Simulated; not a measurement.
# How the atoms sit in CsGeI₃

CsGeI₃ (space group R3m, No. 160), with a = 8.512 Å and c = 10.852 Å. The picture shows the structure after relaxing cell and atoms with PBE.

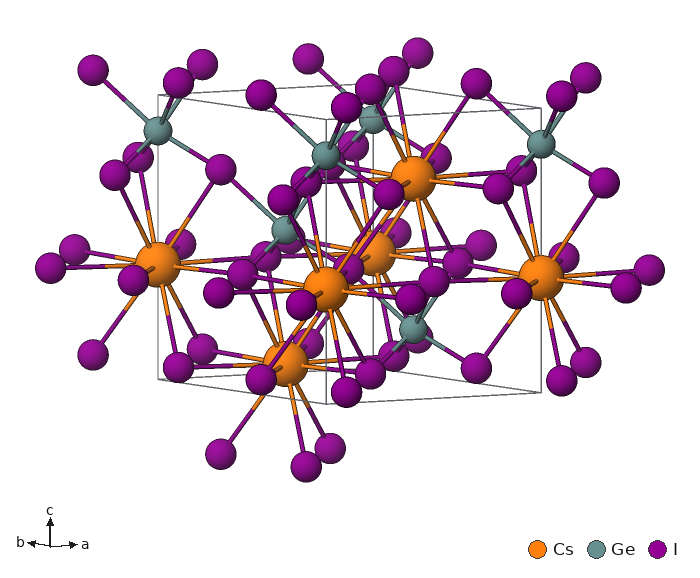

Thin lines mark the conventional cell. Atoms beyond the cell are drawn where they complete the neighbours of those inside.

Around each Cs lie twelve I, at the corners of a cuboctahedron, nine at 4.26–4.32 Å and three at 4.43 Å. Each Ge has six I neighbours, three at 2.79 Å and three at 3.34 Å, at the corners of a distorted octahedron. The CsI₁₂ cuboctahedra share faces and corners with one another. The GeI₆ octahedra share corners with one another. Each I is bound to four Cs and two Ge. Taken together, the bonds run through the whole crystal in three dimensions.

The conventional cell holds 3 formula units in 681.0 Å³, which makes a density of 4.29 g/cm³. The structure is taken as given: this run doesn't tell whether it is the form that the compound takes at room conditions.

Measured cost: 72 s on 1 thread of AMD EPYC 9R45 (Zen 5), shared host (cell relaxation, PBE, CsGeI3, 5 atoms, k-mesh 5×5×5, cutoff 420 eV).
